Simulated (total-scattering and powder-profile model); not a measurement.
# SrFe₂As₂: G(r) from the crystal structure

SrFe₂As₂ in the orthorhombic space group Fmmm, with a = 5.518 Å, b = 5.578 Å and c = 12.296 Å. Total scattering of X-rays by this structure would give the G(r) below, computed and cut at Q = 25 Å⁻¹.

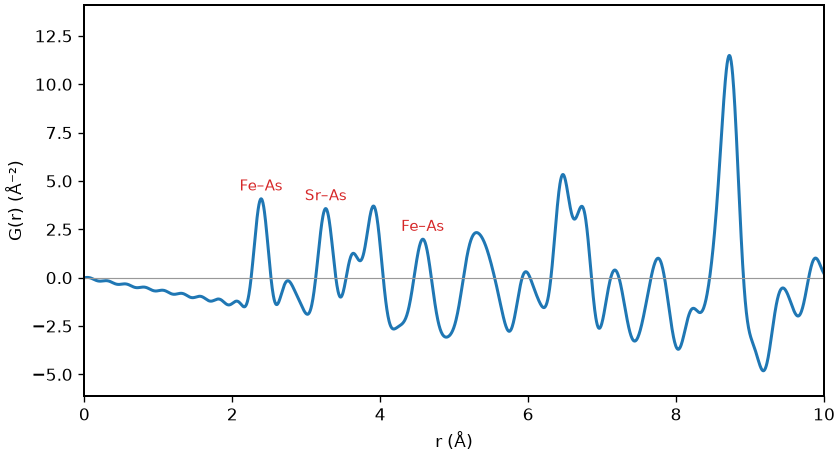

The first peak, at 2.39 Å, comes from Fe–As pairs: in the structure Fe has four As neighbours at 2.39 Å. Next come Fe–Fe pairs at 2.76 to 2.79 Å. Below the first distance there are no pairs, so G(r) falls along −4πρ₀r, here with ρ₀ = 0.053 atoms/Å³; the ripples on that line and between the peaks come from the cut at Q = 25 Å⁻¹. With X-rays a pair counts by the product of its electrons: Sr–Sr weighs 2.1 times as much as Fe–Fe.

| pair | distance (Å) | neighbours per first atom |
| --- | --- | --- |
| Fe–As | 2.39 | 4 |
| Fe–Fe | 2.76 to 2.79 | 4 |
| Sr–As | 3.26 | 8 |
| As–As | 3.41 | 1 |
| Sr–Fe | 3.65 | 8 |
| As–As | 3.88 to 3.92 | 8 |
| Fe–Fe | 3.92 | 4 |
